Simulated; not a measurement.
# Monolayer 1T-SnBr₂: bands and energy distribution curves

A single sheet of 1T-SnBr₂, cut from the crystal (space group P3̄m1), with relaxed atoms (a = 4.330 Å in the plane). On the left, the states along lines of the zone; on the right, cuts at fixed wave vector, each scaled to its own maximum. Taken from a PBEsol calculation by the program (a plane-wave cutoff of 420 eV and 6 × 6 × 1 k-points). Zero is the highest filled state on the path.

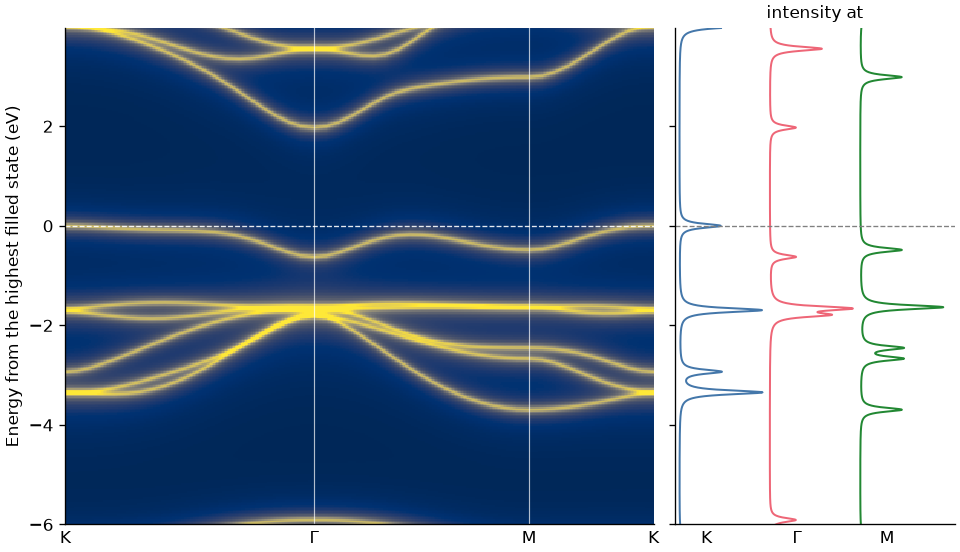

The highest filled state on the path lies at K, the lowest empty one at Γ: an indirect gap of 1.97 eV, with 2.60 eV for the smallest vertical step, at Γ. Read downwards, the filled peaks at K begin at 0.00, −1.69, −2.93 and −3.35 eV.

For this picture levels are drawn 100 meV wide (full width at half height), and joined by number between the computed points, so a crossing can look like a narrow gap; bright means much weight. No photoemission matrix elements are included. Photoemission itself sees only the part below zero. Whether SnBr₂ takes this crystal structure at room conditions isn't tested here. Gaps from this functional are too small as a rule. Spin–orbit coupling is left out; a second run with it takes the gap on the mesh from 1.97 to 1.92 eV.

The run (SCF, states at listed k-points, fields at the nuclei and DOS, PBEsol, SnBr2, 3 atoms, k-mesh 6×6×1, cutoff 420 eV) took 4.5 s on 4 threads of Arm Neoverse V2, shared host.
